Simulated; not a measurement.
**NH4+ (singlet): one geometry, many settings at scale of all distances = 1.527**

What do other methods and options give for NH4+ (singlet) at this geometry, and how long do they take?

Computed with an electronic-structure code, Gaussian basis. Level: the settings change from run to run.

14 further runs of the same task are left out: 1 for a mislabelled method, 1 for a known fault of the program, 10 that didn't finish, 2 set aside as unsound or not needed.

**1. The geometry**

The geometry derives from a PBE0/def2-TZVP stationary point (not a proven minimum). All distances are scaled together.

5 atoms, charge 1, spin multiplicity 1.

Atoms are counted from 1 here; the program's logs count them from 0.

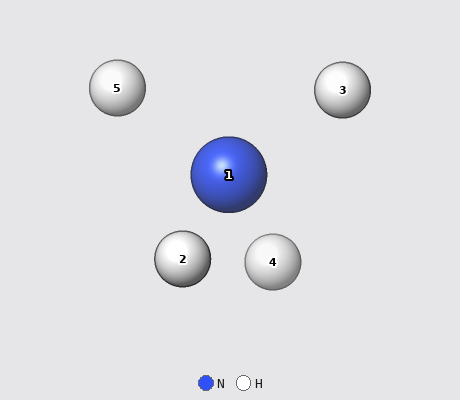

The structure; nitrogen blue, hydrogen white; atoms are numbered from 1 in the order of the file.

**2. BCCD/cc-pVDZ**

in.yaml reads:

```yaml
crystal:
  periodic: [false, false, false]
  atoms:
    - {symbol: N, position_ang: [0.000000, 0.000000, 0.000000]}
    - {symbol: H, position_ang: [0.901454, 0.904446, 0.901256]}
    - {symbol: H, position_ang: [-0.905391, -0.898252, 0.903502]}
    - {symbol: H, position_ang: [-0.899377, 0.900316, -0.907445]}
    - {symbol: H, position_ang: [0.903314, -0.906509, -0.897313]}
basis:
  gaussian: {orbitals: cc-pVDZ}
total_charge: 1
magnetization: {spin_polarized: false}
hamiltonian: {xc: {name: r2SCAN}}
correlation: {method: bccd, electrons: all, diis_vectors: 2}
```

Started as:

```bash
$ dft run in.yaml --threads 1 --pin off --events-out ev --progress --plain --max-ram 2393MiB
```

The program printed, cut to the lines that bear on the results:

```text
Functional definition: r2SCAN
  name "r2SCAN"
  cite "Furness, Kaplan, Ning, Perdew & Sun, J. Phys. Chem. Lett. 11, 8208 (2020) doi:10.1021/acs.jpclett.0c02405"
  cite "Furness, Kaplan, Ning, Perdew & Sun, J. Phys. Chem. Lett. 11, 9248 (2020) doi:10.1021/acs.jpclett.0c03077"
  parent r2scan
[...]
330 factors; integrals over basis functions are off by at most 3.9e-4 eV
[...]
mean field -1538.17256746 eV, -56.5267992434 hartree, gradient 1.7e-6 eV, S^2 0.000000; 0 other end points of the search recorded, 0 dependent functions left out
reference -1527.31038324 eV, -56.1276213359 hartree; 5, 5 occupied and 29, 29 virtual orbitals, 330 factors
second order -7.10918019 eV of doubles, -0.25073152 eV of singles
cycle   1  -6.97461204 eV  change    3.8e-1 eV  update   9.8e-2
[...]
cycle  14  -7.54372593 eV  change   -6.9e-6 eV  update   1.1e-6
Total energy: -1534.85410917 eV, -56.4048481504 hartree
```

Wall time 1.1 s (1 thread of Intel Xeon Platinum 8375C at 2.90GHz, shared host).

From the report: correlation -7.5437 eV; largest double amplitude 0.11.

**3. CCSD on RHF/cc-pVTZ**

Edit in.yaml of step 2 so:

```diff
@@ -9,6 +9,6 @@
 basis:
-  gaussian: {orbitals: cc-pVDZ}
+  gaussian: {orbitals: cc-pVTZ}
 total_charge: 1
 magnetization: {spin_polarized: false}
-hamiltonian: {xc: {name: r2SCAN}}
-correlation: {method: bccd, electrons: all, diis_vectors: 2}
+correlation: {method: ccsd, electrons: valence}
+output: {forces: true}
```

The command is unchanged.

The program printed, cut to the lines that bear on the results:

```text
Functional definition: HF
  name "HF"
  cite "Fock, Z. Phys. 61, 126 (1930) doi:10.1007/BF01340294"
  parent pbe
[...]
469 factors; integrals over basis functions are off by at most 1.2e-3 eV
[...]
mean field -1527.90189171 eV, -56.1493588711 hartree, gradient 4.0e-6 eV, S^2 0.000000; 1 other end points of the search recorded, 0 dependent functions left out; unrestricted orbitals would lower it
1 core orbitals not correlated: weight in the atoms' cores, before any rotation towards them, 1.000 or more for the frozen orbitals, at most 0.000 for the correlated occupied ones
reference -1527.90189171 eV, -56.1493588711 hartree; 4, 4 occupied and 81, 81 virtual orbitals, 469 factors
second order -7.89863262 eV of doubles, -0.00000000 eV of singles
cycle   1  -7.60562053 eV  change    2.9e-1 eV  update   9.5e-2
[...]
cycle  10  -8.19891828 eV  change    4.0e-6 eV  update   3.5e-6
[...]
Total energy: -1536.10080998 eV, -56.4506635604 hartree
Atom 0 at     0.000000     0.000000     0.000000 Å, force    -0.000000     0.000000    -0.000001 eV/Å
Atom 1 at     0.901454     0.904446     0.901256 Å, force    -3.032834    -3.042898    -3.032167 eV/Å
Atom 2 at    -0.905391    -0.898252     0.903502 Å, force     3.046077     3.022061    -3.039722 eV/Å
Atom 3 at    -0.899377     0.900316    -0.907445 Å, force     3.025846    -3.029004     3.052989 eV/Å
Atom 4 at     0.903314    -0.906509    -0.897313 Å, force    -3.039090     3.049841     3.018900 eV/Å
Dipole moment:     0.000000     0.000000    -0.000000 e Å
```

It took 3.2 s on 1 thread of Intel Xeon Platinum 8375C at 2.90GHz, shared host; peak memory 0.28 GiB.

From the report: correlation -8.1989 eV; T1 0.016; largest double amplitude 0.10.

**4. CCSDT(Q) on RHF/cc-pVDZ**

Edit in.yaml of step 3 so:

```diff
@@ -9,6 +9,7 @@
 basis:
-  gaussian: {orbitals: cc-pVTZ}
+  gaussian: {orbitals: cc-pVDZ}
 total_charge: 1
 magnetization: {spin_polarized: false}
-correlation: {method: ccsd, electrons: valence}
+correlation: {method: ccsdt_q, electrons: valence, diis_vectors: 4}
+accuracy: high
 output: {forces: true}
```

Same command.

The program printed, cut to the lines that bear on the results:

```text
Functional definition: HF
  name "HF"
  cite "Fock, Z. Phys. 61, 126 (1930) doi:10.1007/BF01340294"
  parent pbe
[...]
721 factors; integrals over basis functions are off by at most 2.7e-9 eV
[...]
mean field -1527.60389327 eV, -56.1384076306 hartree, gradient 1.7e-8 eV, S^2 0.000000; 0 other end points of the search recorded, 0 dependent functions left out; unrestricted orbitals would lower it
1 core orbitals not correlated: weight in the atoms' cores, before any rotation towards them, 1.000 or more for the frozen orbitals, at most 0.000 for the correlated occupied ones
reference -1527.60389327 eV, -56.1384076306 hartree; 4, 4 occupied and 29, 29 virtual orbitals, 721 factors
second order -6.72272832 eV of doubles, -0.00000000 eV of singles
cycle   1  -6.62517437 eV  change    9.8e-2 eV  update   1.1e-1
[...]
cycle  27  -7.53473642 eV  change  -3.5e-10 eV  update  1.6e-10
perturbative correction -0.04170131 eV, -0.0015324949 hartree
[...]
Total energy: -1535.18033100 eV, -56.4168365816 hartree
Atom 0 at     0.000000     0.000000     0.000000 Å, force    -0.000000     0.000000     0.000000 eV/Å
Atom 1 at     0.901454     0.904446     0.901256 Å, force    -2.898452    -2.908071    -2.897815 eV/Å
Atom 2 at    -0.905391    -0.898252     0.903502 Å, force     2.911109     2.888157    -2.905035 eV/Å
Atom 3 at    -0.899377     0.900316    -0.907445 Å, force     2.891774    -2.894792     2.917715 eV/Å
Atom 4 at     0.903314    -0.906509    -0.897313 Å, force    -2.904431     2.914706     2.885136 eV/Å
Dipole moment:     0.000000    -0.000000     0.000000 e Å
```

It took 26 s on 1 thread of Intel Xeon Platinum 8375C at 2.90GHz, shared host; peak memory 0.58 GiB.

From the report: correlation -7.5764 eV; T1 0.021; largest double amplitude 0.12.

**5. The runs in one table**

| level | correlated | functions | energy (eV) | time |
| --- | --- | --- | --- | --- |
| BCCD/cc-pVDZ (on r2SCAN orbitals) | all | 34 | -1534.8541 | 1.1 s |
| CCSD on RHF/cc-pVTZ | valence | 86 | -1536.1008 | 3.2 s |
| CCSDT(Q) on RHF/cc-pVDZ | valence | 34 | -1535.1803 | 26 s |

**6. What came out**

| quantity | value |
| --- | --- |
| runs | 3 |
| quickest | BCCD/cc-pVDZ (on r2SCAN orbitals), 1.1 s |
| slowest | CCSDT(Q) on RHF/cc-pVDZ, 26 s |

Total energies in different bases, with other cores or another treatment of relativity can't be set against each other. CCSDT(Q) on RHF/cc-pVDZ took 24 times as long as BCCD/cc-pVDZ (on r2SCAN orbitals); the jobs differ in more than the method.
